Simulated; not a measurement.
**Run report: Cu3Ni2, geometry relaxation (part 1 of 2)**

Cu3Ni2 (5 atoms in the cell), computed with DFT PBE, scalar-relativistic, plane waves, PAW, spin-polarised.

The structure was made by a generator, so it may or may not be a known phase. Figures and captions count atoms from 1; the log counts them from 0 in places.

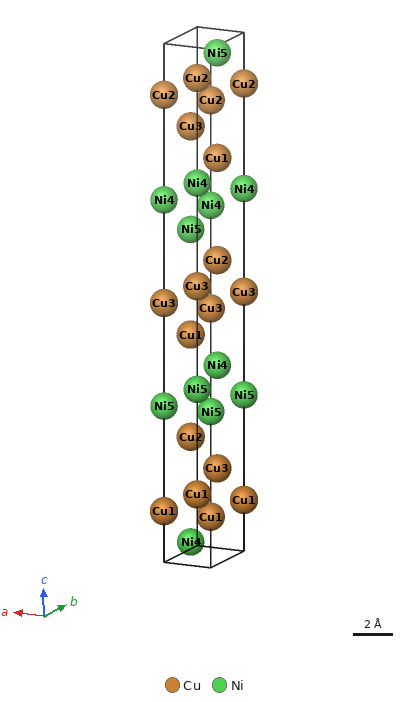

Fig. 1: The structure as given in the input (spheres-only view of the cell 3 times as large as that of the calculation, set on its symmetry axes, seen at an oblique angle; atoms are numbered from 1 in the order of the input).

### Input file
```yaml
crystal:
  lattice:
    - [1.2633362649, 0.7293875326, 10.3742381871]
    - [-1.2633362649, 0.7293875326, 10.3742381871]
    - [0.0, -1.4587750653, 10.3742381871]
  atoms:
    - { symbol: Cu, position: [0.0985816121, 0.0985816121, 0.0985816121] }
    - { symbol: Cu, position: [0.9014183879, 0.9014183879, 0.9014183879] }
    - { symbol: Cu, position: [0.5, 0.5, 0.5] }
    - { symbol: Ni, position: [0.6988103316, 0.6988103316, 0.6988103316], spin: 0.49 }
    - { symbol: Ni, position: [0.3011896684, 0.3011896684, 0.3011896684], spin: 0.49 }
basis:
  ecutwfc: 420
kpoints:
  mp_grid: { grid: [18, 18, 18] }
hamiltonian:
  xc: pbe
scf:
  occupations: { method: gaussian, width: 0.2 }
output:
  forces: true
  stress: true
  eigenvalues: true
  populations: true
magnetization:
  spin_polarized: true
relax:
  adjacent_minimum: "off"
  f_tol: 0.001
  max_steps: 60
  cell: { stress_tol: 0.01 }
```

Hardware: 4 threads of Arm Neoverse V1, 24 GiB of memory available, shared host.

Launched with:
```bash
dft run input.yaml --threads 4 --pin off --max-ram 8192MiB --backend cpu --events-out ev --progress --plain --runs-dir out
```

### What the program printed
```
basis.fft_grid_basis auto: the FFT boxes are laid along the combinations [[1, 0, -1], [0, 1, -1], [0, 0, 1]] of the cell's own vectors, 2.527, 2.527 and 10.476 Å long. The dense box has 18×18×72 points. Along the cell's own vectors, as sized, it would have 72×72×72, 16.00 times as many. Of the 12 symmetry operations that the crystal satisfies within crystal.symmetry.tolerance (time reversal apart; of a slab, those that keep its plane) the dense box along the cell's own vectors carries 12, and the one as laid loses 8 of those. basis.fft_grid_basis: typed keeps the cell's own vectors: state it where this run's energies or levels are differenced outside the engine with another run's, or held beside a run that keeps those vectors.
Engine: dft, aarch64-unknown-linux-gnu
Pseudopotentials: kind: paw
Pseudopotential: Cu, paw, valence charge 19, recommended cutoff 420 eV (normal), Cu.paw
Pseudopotential: Ni, paw, valence charge 18, recommended cutoff 420 eV (normal), Ni.paw
Functional definition: PBE
  parameter kappa = 0.804
  parameter beta = 0.06672455060314922
  exchange = pbe_x(kappa = kappa, mu = beta*pi^2/3)
  correlation = pbe_c(beta = beta)
Crystal: 5 atoms, lattice volume = 57.357 Å³
Basis set: ecut = 420 eV, 1139 PW (Γ), FFT grids on a1−a3, a2−a3, a3, exchange–correlation on 36×36×144 points (8 copies of the dense FFT grid, shifted against one another)
Bands: 57, of which v1, the nominal top of the filled ones, is band 47 counted from 1 (46 counted from 0)
Symmetry: 12 space group operations
Space group: R-3m (ITA 166), of the structure as read, at distance tolerance 3.9e-5 Å
Magnetic group: BNS 166.97 (UNI 1327), of the structure as read, at distance tolerance 3.9e-5 Å
k-points: 580 of 5832
Non-local potential: Cu, projectors of the file, l = 0: 3, l = 1: 2, l = 2: 3, l = 3: 1
Non-local potential: Ni, projectors of the file, l = 0: 3, l = 1: 2, l = 2: 3, l = 3: 1
PAW form: soft (Blöchl's): semilocal exchange-correlation on the pseudo side does not see the compensation charge
PAW one-centre angular grid: Cu, 590 points (default); XC on 64 Gauss nodes
PAW one-centre angular grid: Ni, 590 points (default); XC on 64 Gauss nodes
Initial density: superposition of atomic densities (chi_scale 0.1, normalization cell)
Starting moments: Σ|m| = 0.98 μB on 2 of 5 sites
Initial wavefunctions: pseudopotential atomic-orbital guess
Functional: x = pbe(κ = 0.804, μ = 0.2195149727645171), c = pbe(β = 0.06672455060314922)
SCF iter   1: F=—  HF=-31555.373788 eV  |F-HF|=—  |Δ(HF+E_count)|=         —  Δρ=1.71e-1 (↑1.64e-1 ↓1.71e-1)  dr2=8.69e1  dr2_m=3.84e-2  M=0.683 μB ∫|m|=0.761 μB  β_m=0.30  ethr=3.10e-3  ⟨swp⟩=5.0  Hψ=200678  notcnv=0  defer=516
Mixer restart at iter 1: flushing history
preconditioner: auto → Kerker (q_TF=auto, 2.957 Å⁻¹)  [metal: Δε(μ)=0.001 eV  Ē_g=9.185 eV  σ=0.200 eV  W_gap=0.00  n_scr=20 (ndim 8)  ℏωp=35.7 eV  f_vac=0.000  D(μ)=8.09/eV (n_scr^D=118)]
spin=Collinear: Kerker preconditioning applied to the charge; magnetization (m = ρ↑ − ρ↓) channel mixes plain (no charge-response kernel on spin).
SCF iter   2: F=—  HF=-31555.814730 eV  |F-HF|=—  |Δ(HF+E_count)|=   4.41e-1  Δρ=3.29e-2 (↑2.83e-2 ↓3.29e-2)  dr2=3.54e0  dr2_m=1.09e-2  M=0.828 μB ∫|m|=0.938 μB  β_m=0.28  ethr=3.10e-3  ⟨swp⟩=3.0  Hψ=152293  notcnv=0  defer=3699
SCF iter   3: F=—  HF=-31554.720696 eV  |F-HF|=—  |Δ(HF+E_count)|=    1.09e0  Δρ=4.03e-2 (↑3.70e-2 ↓4.03e-2)  dr2=1.40e1  dr2_m=7.06e-3  M=0.702 μB ∫|m|=0.825 μB  β_m=0.30  ethr=3.10e-3  ⟨swp⟩=2.3  Hψ=106278  notcnv=0  defer=3974
SCF iter   4: F=—  HF=-31555.129030 eV  |F-HF|=—  |Δ(HF+E_count)|=   4.08e-1  Δρ=2.28e-2 (↑1.61e-2 ↓2.28e-2)  dr2=6.97e0  dr2_m=1.26e-2  M=0.627 μB ∫|m|=0.772 μB  β_m=0.35  ethr=3.10e-3  ⟨swp⟩=2.1  Hψ=82362  notcnv=0  defer=3986
SCF iter   5: F=—  HF=-31554.996375 eV  |F-HF|=—  |Δ(HF+E_count)|=   1.33e-1  Δρ=1.33e-2 (↑1.09e-2 ↓1.33e-2)  dr2=2.66e0  dr2_m=5.55e-3  M=0.598 μB ∫|m|=0.748 μB  β_m=0.40  ethr=3.10e-3  ⟨swp⟩=2.0  Hψ=82005  notcnv=0  defer=4037
SCF iter   6: F=—  HF=-31555.000607 eV  |F-HF|=—  |Δ(HF+E_count)|=   4.23e-3  Δρ=1.27e-2 (↑1.25e-2 ↓1.27e-2)  dr2=6.71e-1  dr2_m=1.90e-4  M=0.624 μB ∫|m|=0.765 μB  β_m=0.34  ethr=2.86e-3  ⟨swp⟩=2.0  Hψ=75578  notcnv=0  defer=4026
SCF iter   7: F=—  HF=-31554.947761 eV  |F-HF|=—  |Δ(HF+E_count)|=         —  Δρ=1.22e-2 (↑4.19e-3 ↓1.22e-2)  dr2=7.66e-2  dr2_m=3.12e-2  M=0.746 μB ∫|m|=0.897 μB  β_m=0.34  ethr=7.22e-4  ⟨swp⟩=2.0  Hψ=88585  notcnv=0  defer=3965
Mixer restart at iter 7: flushing history
SCF iter   8: F=—  HF=-31554.947273 eV  |F-HF|=—  |Δ(HF+E_count)|=   4.89e-4  Δρ=9.33e-3 (↑3.98e-3 ↓9.33e-3)  dr2=4.80e-2  dr2_m=2.10e-2  M=0.766 μB ∫|m|=0.922 μB  β_m=0.60  ethr=8.24e-5  ⟨swp⟩=1.0  Hψ=68220  notcnv=0  defer=3949
SCF iter   9: F=—  HF=-31554.944689 eV  |F-HF|=—  |Δ(HF+E_count)|=   2.58e-3  Δρ=3.40e-3 (↑2.42e-3 ↓3.40e-3)  dr2=8.88e-3  dr2_m=1.88e-3  M=0.832 μB ∫|m|=1.007 μB  β_m=0.68  ethr=5.16e-5  ⟨swp⟩=2.1  Hψ=91471  notcnv=0  defer=3949
SCF iter  10: F=—  HF=-31554.945014 eV  |F-HF|=—  |Δ(HF+E_count)|=   3.25e-4  Δρ=2.87e-3 (↑2.87e-3 ↓2.83e-3)  dr2=1.79e-2  dr2_m=4.33e-6  M=0.830 μB ∫|m|=1.011 μB  β_m=0.58  ethr=9.55e-6  ⟨swp⟩=2.0  Hψ=111138  notcnv=0  defer=3944
SCF iter  11: F=—  HF=-31554.943982 eV  |F-HF|=—  |Δ(HF+E_count)|=   1.03e-3  Δρ=1.83e-3 (↑1.83e-3 ↓1.81e-3)  dr2=6.84e-3  dr2_m=1.12e-6  M=0.833 μB ∫|m|=1.015 μB  β_m=0.46  ethr=9.55e-6  ⟨swp⟩=1.7  Hψ=71304  notcnv=0  defer=3922
SCF iter  12: F=—  HF=-31554.943151 eV  |F-HF|=—  |Δ(HF+E_count)|=   8.31e-4  Δρ=8.34e-4 (↑8.34e-4 ↓8.05e-4)  dr2=1.39e-3  dr2_m=5.69e-5  M=0.841 μB ∫|m|=1.023 μB  β_m=0.45  ethr=7.36e-6  ⟨swp⟩=2.4  Hψ=93083  notcnv=0  defer=3914
SCF iter  13: F=—  HF=-31554.943091 eV  |F-HF|=—  |Δ(HF+E_count)|=   5.97e-5  Δρ=3.09e-4 (↑3.09e-4 ↓1.81e-4)  dr2=6.06e-5  dr2_m=1.02e-5  M=0.848 μB ∫|m|=1.032 μB  β_m=0.72  ethr=1.49e-6  ⟨swp⟩=2.2  Hψ=83711  notcnv=0  defer=3905
SCF iter  14: F=—  HF=-31554.943120 eV  |F-HF|=—  |Δ(HF+E_count)|=   2.89e-5  Δρ=3.55e-4 (↑1.64e-4 ↓3.55e-4)  dr2=2.35e-4  dr2_m=1.23e-5  M=0.854 μB ∫|m|=1.038 μB  β_m=0.72  ethr=6.52e-8  ⟨swp⟩=1.9  Hψ=85015  notcnv=0  defer=3906
SCF iter  15: F=—  HF=-31554.943113 eV  |F-HF|=—  |Δ(HF+E_count)|=   6.52e-6  Δρ=1.96e-4 (↑7.17e-5 ↓1.96e-4)  dr2=1.01e-4  dr2_m=4.74e-6  M=0.854 μB ∫|m|=1.038 μB  β_m=0.83  ethr=6.52e-8  ⟨swp⟩=2.5  Hψ=93542  notcnv=0  defer=3904
SCF iter  16: F=—  HF=-31554.943108 eV  |F-HF|=—  |Δ(HF+E_count)|=   5.32e-6  Δρ=5.08e-5 (↑2.12e-5 ↓5.08e-5)  dr2=1.58e-6  dr2_m=4.77e-7  M=0.852 μB ∫|m|=1.036 μB  β_m=0.79  ethr=6.52e-8  ⟨swp⟩=1.0  Hψ=66345  notcnv=0  defer=3904
SCF iter  17: F=—  HF=-31554.943108 eV  |F-HF|=—  |Δ(HF+E_count)|=   2.66e-7  Δρ=2.84e-5 (↑8.07e-6 ↓2.84e-5)  dr2=1.15e-6  dr2_m=1.06e-7  M=0.851 μB ∫|m|=1.036 μB  β_m=0.89  ethr=1.70e-9  ⟨swp⟩=2.0  Hψ=88612  notcnv=0  defer=3903
SCF iter  18: F=—  HF=-31554.943108 eV  |F-HF|=—  |Δ(HF+E_count)|=   6.92e-8  Δρ=3.00e-6 (↑2.34e-6 ↓3.00e-6)  dr2=2.72e-8  dr2_m=1.70e-10  M=0.851 μB ∫|m|=1.036 μB  β_m=0.95  ethr=1.24e-9  ⟨swp⟩=1.1  Hψ=66245  notcnv=0  defer=3903
iter 19 did not close the SCF: its close was put off until two iterations running show no level that it waits for move by more than its bar (scf_convergence_deferred on its scf_iter line)
SCF iter  19: F=-31554.943108 eV  HF=-31554.943108 eV  |F-HF|=2.89e-9  |Δ(HF+E_count)|=  3.82e-10  Δρ=1.05e-6 (↑1.02e-6 ↓1.05e-6)  dr2=2.45e-9  dr2_m=8.29e-12  M=0.851 μB ∫|m|=1.036 μB  β_m=0.93  ethr=2.93e-11  ⟨swp⟩=8.2  Hψ=268366  notcnv=0
SCF iter  20: F=-31554.943108 eV  HF=-31554.943108 eV  |F-HF|=2.83e-8  |Δ(HF+E_count)|=  6.58e-10  Δρ=3.91e-6 (↑1.83e-6 ↓3.91e-6)  dr2=2.89e-8  dr2_m=7.05e-10  M=0.852 μB ∫|m|=1.036 μB  ethr=2.63e-12  ⟨swp⟩=1.4  Hψ=168200  notcnv=0
SCF 1 converged in 20 iterations: F = -31554.943108 eV  dr2 = 2.89e-8
  greatest PAW one-centre occupation: 1.001 electrons in one spin orbital (limit 2), on the Ni atom at site 4 (counted from 0), in its partial waves of l = 1
relax step   1: F+E_penalty+E_count = -31554.94310827 eV  Δ(F+E_penalty+E_count) = +0.000e0 eV  max|allowed force component| = 1.323e-2 eV/Å  Δτ_max = 0.0000 Å  P = +0.150 GPa  Ω = 57.357 Å³  (20 SCF iters, dr2 threshold 1.00e-7 eV, accepted)
Crystal: 5 atoms, lattice volume = 57.384 Å³
Initial density: handed on by an earlier stage of this run
Starting moments: Σ|m| = 0.98 μB on 2 of 5 sites; this step starts from the density that it was given
Initial wavefunctions: those handed on with the density
iter 1 solved again at ethr=1.68e-8 eV; its pass at ethr=3.10e-3 eV (dr2=1.56e-5 eV) is discarded
SCF iter   1: F=—  HF=-31554.943131 eV  |F-HF|=—  |Δ(HF+E_count)|=         —  Δρ=1.11e-4 (↑1.11e-4 ↓9.09e-5)  dr2=1.46e-5  dr2_m=9.26e-7  M=0.852 μB ∫|m|=1.037 μB  β_m=0.65  ethr=1.68e-8  ⟨swp⟩=2.0  Hψ=251475  notcnv=0
preconditioner: auto → none  [metal: Δε(μ)=0.001 eV  Ē_g=10.198 eV  σ=0.200 eV  W_gap=0.00  n_scr=8 (ndim 8)  ℏωp=35.7 eV  f_vac=0.000  D(μ)=4.75/eV (n_scr^D=60)]
SCF iter   2: F=—  HF=-31554.943147 eV  |F-HF|=—  |Δ(HF+E_count)|=   1.54e-5  Δρ=2.26e-4 (↑2.26e-4 ↓2.15e-4)  dr2=1.71e-4  dr2_m=1.26e-6  M=0.851 μB ∫|m|=1.036 μB  β_m=0.24  ethr=1.57e-8  ⟨swp⟩=2.0  Hψ=119730  notcnv=0  recentre
SCF iter   3: F=—  HF=-31554.943129 eV  |F-HF|=—  |Δ(HF+E_count)|=   1.76e-5  Δρ=8.53e-5 (↑5.88e-5 ↓8.53e-5)  dr2=1.95e-5  dr2_m=1.79e-6  M=0.853 μB ∫|m|=1.038 μB  β_m=0.18  ethr=1.57e-8  ⟨swp⟩=2.0  Hψ=112538  notcnv=0
SCF iter   4: F=—  HF=-31554.943128 eV  |F-HF|=—  |Δ(HF+E_count)|=   8.05e-7  Δρ=3.27e-5 (↑2.61e-5 ↓3.27e-5)  dr2=2.43e-7  dr2_m=3.29e-7  M=0.852 μB ∫|m|=1.037 μB  β_m=0.31  ethr=1.57e-8  ⟨swp⟩=1.0  Hψ=66120  notcnv=0
SCF iter   5: F=—  HF=-31554.943129 eV  |F-HF|=—  |Δ(HF+E_count)|=   2.24e-7  Δρ=2.85e-5 (↑2.85e-5 ↓2.74e-5)  dr2=9.18e-7  dr2_m=1.73e-7  M=0.852 μB ∫|m|=1.037 μB  β_m=0.31  ethr=2.62e-10  ⟨swp⟩=2.0  Hψ=120547  notcnv=0
SCF iter   6: F=—  HF=-31554.943128 eV  |F-HF|=—  |Δ(HF+E_count)|=   3.21e-8  Δρ=1.76e-5 (↑1.04e-5 ↓1.76e-5)  dr2=1.19e-7  dr2_m=9.72e-8  M=0.853 μB ∫|m|=1.037 μB  β_m=0.40  ethr=2.62e-10  ⟨swp⟩=2.0  Hψ=94499  notcnv=0
SCF iter   7: F=—  HF=-31554.943129 eV  |F-HF|=—  |Δ(HF+E_count)|=   1.20e-7  Δρ=1.29e-5 (↑5.09e-6 ↓1.29e-5)  dr2=1.14e-7  dr2_m=2.78e-8  M=0.853 μB ∫|m|=1.038 μB  β_m=0.45  ethr=1.28e-10  ⟨swp⟩=2.0  Hψ=89556  notcnv=0
SCF iter   8: F=—  HF=-31554.943129 eV  |F-HF|=—  |Δ(HF+E_count)|=   2.95e-8  Δρ=4.31e-6 (↑4.31e-6 ↓3.14e-6)  dr2=2.72e-8  dr2_m=3.60e-9  M=0.853 μB ∫|m|=1.038 μB  β_m=0.43  ethr=1.23e-10  ⟨swp⟩=2.0  Hψ=95665  notcnv=0
SCF iter   9: F=—  HF=-31554.943129 eV  |F-HF|=—  |Δ(HF+E_count)|=   4.71e-9  Δρ=1.12e-5 (↑4.59e-6 ↓1.12e-5)  dr2=2.21e-7  dr2_m=8.12e-9  M=0.853 μB ∫|m|=1.038 μB  β_m=0.51  ethr=2.92e-11  ⟨swp⟩=2.0  Hψ=90474  notcnv=0
SCF iter  10: F=-31554.943129 eV  HF=-31554.943129 eV  |F-HF|=1.16e-8  |Δ(HF+E_count)|=   5.85e-9  Δρ=2.47e-6 (↑1.43e-6 ↓2.47e-6)  dr2=1.27e-8  dr2_m=5.19e-10  M=0.853 μB ∫|m|=1.038 μB  ethr=2.92e-11  ⟨swp⟩=2.0  Hψ=190419  notcnv=0
SCF 2 converged in 10 iterations: F = -31554.943129 eV  dr2 = 1.27e-8
relax step   2: F+E_penalty+E_count = -31554.94312863 eV  Δ(F+E_penalty+E_count) = -2.036e-5 eV  max|allowed force component| = 8.628e-3 eV/Å  Δτ_max = 0.0003 Å  P = +0.074 GPa  Ω = 57.384 Å³  energy of the carried Pulay correction = -1.688e-5 eV  (10 SCF iters, dr2 threshold 1.00e-7 eV, accepted)
Crystal: 5 atoms, lattice volume = 57.411 Å³
iter 1 solved again at ethr=2.08e-8 eV; its pass at ethr=3.10e-3 eV (dr2=1.94e-5 eV) is discarded
SCF iter   1: F=—  HF=-31554.943136 eV  |F-HF|=—  |Δ(HF+E_count)|=         —  Δρ=1.28e-4 (↑1.28e-4 ↓1.09e-4)  dr2=1.79e-5  dr2_m=2.06e-6  M=0.854 μB ∫|m|=1.039 μB  β_m=0.65  ethr=2.08e-8  ⟨swp⟩=2.0  Hψ=251699  notcnv=0
preconditioner: auto → none  [metal: Δε(μ)=0.001 eV  Ē_g=10.193 eV  σ=0.200 eV  W_gap=0.00  n_scr=8 (ndim 8)  ℏωp=35.7 eV  f_vac=0.000  D(μ)=4.76/eV (n_scr^D=60)]
SCF iter   2: F=—  HF=-31554.943141 eV  |F-HF|=—  |Δ(HF+E_count)|=   5.89e-6  Δρ=1.73e-4 (↑1.71e-4 ↓1.73e-4)  dr2=5.22e-5  dr2_m=8.69e-8  M=0.854 μB ∫|m|=1.039 μB  β_m=0.30  ethr=1.93e-8  ⟨swp⟩=2.0  Hψ=116910  notcnv=0  recentre
SCF iter   3: F=—  HF=-31554.943132 eV  |F-HF|=—  |Δ(HF+E_count)|=   9.36e-6  Δρ=9.61e-5 (↑7.30e-5 ↓9.61e-5)  dr2=2.21e-5  dr2_m=2.32e-6  M=0.855 μB ∫|m|=1.039 μB  β_m=0.24  ethr=1.93e-8  ⟨swp⟩=2.0  Hψ=108516  notcnv=0
SCF iter   4: F=—  HF=-31554.943131 eV  |F-HF|=—  |Δ(HF+E_count)|=   8.32e-7  Δρ=3.81e-5 (↑3.47e-5 ↓3.81e-5)  dr2=2.38e-6  dr2_m=3.79e-7  M=0.854 μB ∫|m|=1.039 μB  β_m=0.25  ethr=1.93e-8  ⟨swp⟩=1.0  Hψ=66120  notcnv=0
SCF iter   5: F=—  HF=-31554.943131 eV  |F-HF|=—  |Δ(HF+E_count)|=   1.13e-7  Δρ=2.57e-5 (↑2.07e-5 ↓2.57e-5)  dr2=1.69e-7  dr2_m=2.30e-7  M=0.854 μB ∫|m|=1.039 μB  β_m=0.29  ethr=2.56e-9  ⟨swp⟩=1.0  Hψ=66121  notcnv=0
SCF iter   6: F=—  HF=-31554.943131 eV  |F-HF|=—  |Δ(HF+E_count)|=   1.15e-7  Δρ=2.24e-5 (↑1.37e-5 ↓2.24e-5)  dr2=4.40e-7  dr2_m=1.04e-7  M=0.854 μB ∫|m|=1.039 μB  β_m=0.29  ethr=1.81e-10  ⟨swp⟩=2.1  Hψ=105446  notcnv=0
SCF iter   7: F=—  HF=-31554.943131 eV  |F-HF|=—  |Δ(HF+E_count)|=   2.87e-8  Δρ=1.25e-5 (↑7.72e-6 ↓1.25e-5)  dr2=8.02e-8  dr2_m=3.86e-8  M=0.854 μB ∫|m|=1.039 μB  β_m=0.37  ethr=1.81e-10  ⟨swp⟩=2.0  Hψ=94522  notcnv=0
SCF iter   8: F=—  HF=-31554.943131 eV  |F-HF|=—  |Δ(HF+E_count)|=   3.43e-8  Δρ=5.11e-6 (↑5.11e-6 ↓3.85e-6)  dr2=9.72e-9  dr2_m=8.13e-9  M=0.854 μB ∫|m|=1.039 μB  β_m=0.39  ethr=8.63e-11  ⟨swp⟩=2.0  Hψ=89136  notcnv=0
SCF iter   9: F=—  HF=-31554.943131 eV  |F-HF|=—  |Δ(HF+E_count)|=   5.94e-9  Δρ=4.18e-6 (↑1.65e-6 ↓4.18e-6)  dr2=1.16e-8  dr2_m=2.44e-9  M=0.855 μB ∫|m|=1.039 μB  β_m=0.47  ethr=1.04e-11  ⟨swp⟩=2.3  Hψ=98091  notcnv=0
SCF iter  10: F=—  HF=-31554.943131 eV  |F-HF|=—  |Δ(HF+E_count)|=   4.88e-9  Δρ=4.59e-6 (↑2.38e-6 ↓4.59e-6)  dr2=4.46e-8  dr2_m=1.54e-9  M=0.855 μB ∫|m|=1.040 μB  β_m=0.48  ethr=1.04e-11  ⟨swp⟩=2.0  Hψ=89246  notcnv=0
SCF iter  11: F=-31554.943131 eV  HF=-31554.943131 eV  |F-HF|=7.98e-9  |Δ(HF+E_count)|=   1.04e-9  Δρ=2.03e-6 (↑7.23e-7 ↓2.03e-6)  dr2=8.33e-9  dr2_m=3.31e-10  M=0.855 μB ∫|m|=1.040 μB  ethr=1.04e-11  ⟨swp⟩=2.0  Hψ=185886  notcnv=0
SCF 3 converged in 11 iterations: F = -31554.943131 eV  dr2 = 8.33e-9
relax step   3: F+E_penalty+E_count = -31554.94313127 eV  Δ(F+E_penalty+E_count) = -2.644e-6 eV  max|allowed force component| = 1.881e-4 eV/Å  Δτ_max = 0.0005 Å  P = -0.000 GPa  Ω = 57.411 Å³  energy of the carried Pulay correction = -3.383e-5 eV  (11 SCF iters, dr2 threshold 2.90e-8 eV, accepted)
Initial wavefunctions: pseudopotential atomic-orbital guess (no wavefunctions were taken with the density)
iter 1 solved again at ethr=5.11e-9 eV; its pass at ethr=3.10e-3 eV (dr2=4.76e-6 eV) is discarded
```

The PBE cell relaxation behind this (5 atoms in its input) needed 6.7 min (wall time) on 4 threads of Arm Neoverse V1. The machine was shared, and the program was a development build.
